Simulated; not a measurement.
# Mo$_{2}$C: what the fields show

Input file:

```
crystal:
  lattice:
    - [4.6710056688, 0.0, 0.0]
    - [0.0, 5.9435710991, 0.0]
    - [0.0, 0.0, 5.1395859629]
  atoms:
    - { symbol: Mo, position: [0.2454697696, 0.1220606796, 0.0795528629] }
    - { symbol: Mo, position: [0.2545302304, 0.3779393204, 0.5795528629] }
    - { symbol: Mo, position: [0.7454697696, 0.3779393204, 0.9204471371] }
    - { symbol: Mo, position: [0.7545302304, 0.1220606796, 0.4204471371] }
    - { symbol: Mo, position: [0.7545302304, 0.8779393204, 0.9204471371] }
    - { symbol: Mo, position: [0.7454697696, 0.6220606796, 0.4204471371] }
    - { symbol: Mo, position: [0.2545302304, 0.6220606796, 0.0795528629] }
    - { symbol: Mo, position: [0.2454697696, 0.8779393204, 0.5795528629] }
    - { symbol: C, position: [0.0, 0.3770370514, 0.25] }
    - { symbol: C, position: [0.5, 0.1229629486, 0.75] }
    - { symbol: C, position: [0.0, 0.6229629486, 0.75] }
    - { symbol: C, position: [0.5, 0.8770370514, 0.25] }
kpoints:
  mp_grid: { grid: [9, 7, 9] }
scf:
  occupations: { method: fermi_dirac, width: 0.05 }
hamiltonian:
  xc: pbe
  pseudopotentials: { kind: paw, frozen_core: stored }
output:
  forces: true
  stress: true
  populations: true
  efg: { quadrupole_moments_barn: { Mo: -0.022 } }
  write_density: true
  write_potential: true
  elf: true
  volumetric_format: npy
relax:
  f_tol: 0.02
  max_steps: 60
```

Run with:

```sh
dft run input.yaml --threads 4 --pin off --max-ram 8192MiB --backend cpu --events-out ev --progress --plain --runs-dir out
```

Below, planes, directions and counts refer to the conventional cell (a = 4.67 Å, b = 5.94 Å, c = 5.14 Å, α = 90.00°, β = 90.00°, γ = 90.00°).

The fields are those of the relaxed geometry.

Space group Pbcn; computed pressure about 17 GPa in this cell; computed without spin polarisation.

Computed with DFT, PBE, plane-wave PAW, default files, scalar-relativistic, frozen cores.

In a PAW calculation such maps are meaningful between the atoms, not at the nuclei.

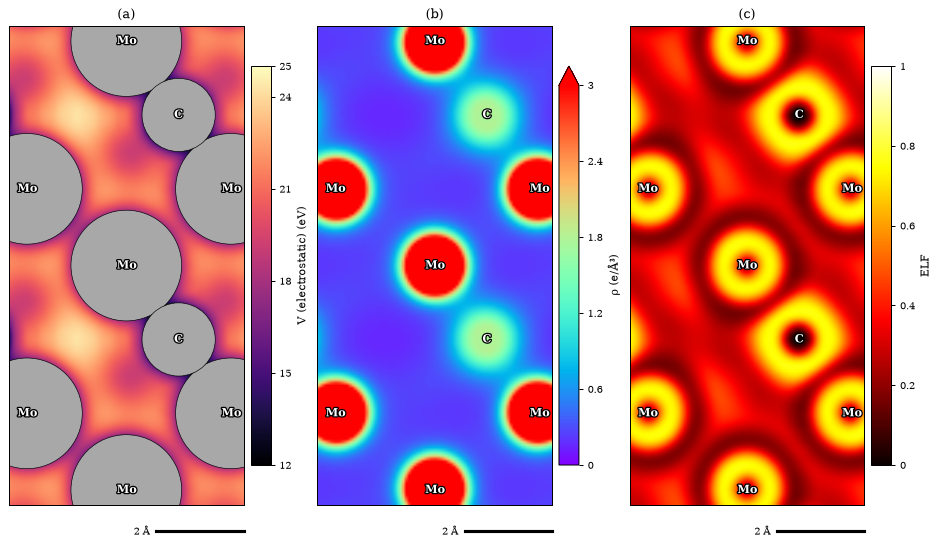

Figure 1. (a) electrostatic potential (local pseudopotential plus Hartree) felt by an electron; (b) valence electron density; (c) electron localisation function on the (010) plane of the conventional cell. Grey discs cover the atomic cores in the potential map.

Describe what can be read from this map.

The section cuts through Mo and C sites.
Mo–C (2.07 Å): ρ is about 0.8 e/Å³ halfway; the ELF peaks at about 0.75 in the valence shell of C, 0.6 Å from its nucleus, and drops to about 0.25 between the two atoms.
Mo–Mo (2.87 Å): the density is about 0.31 e/Å³ at the midpoint; the ELF is about 0.25 at the midpoint (no localised pair shows between them).
Mo–Mo (2.97 Å): ρ at the midpoint is about 0.3 e/Å³; the ELF is about 0.30 at the midpoint.
Between the atoms the lowest density in this plane is 0.15 e/Å³.
The features right at Mo lie inside the PAW spheres, where the map follows smoothed inner orbitals and isn't to be read closely.
Outside the cores the potential energy rises away from the atoms and is highest about 2.0 Å from the nearest atoms; its zero is arbitrary.

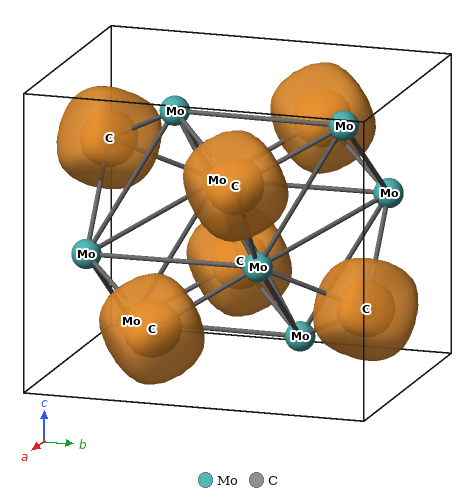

Figure 2. Isosurface of the ELF at 0.65 (orange), seen slightly off an axis. Only the valence region is drawn (cores and ρ < 0.01 e/Å³ removed). Sticks mark near contacts.

Where are the electrons localised?

The ELF exceeds this value in four regions wrapped around C (the valence shell of each), counted in one cell of 12 atoms. Regions shared between cells count once. Along the contacts the grid gives the following. Mo–Mo (2.82 Å): the ELF is about 0.35 at the midpoint.

Does the calculation make it a metal, or give it a gap?

It is gapless in this calculation (a metal or semimetal).

Timing: the run behind this (12 atoms in its input) needed 40 s (wall time) on 4 threads of Intel Xeon Platinum 8375C (Ice Lake), with a peak memory of 1.3 GiB. The host was shared with other jobs. The program was a development build.
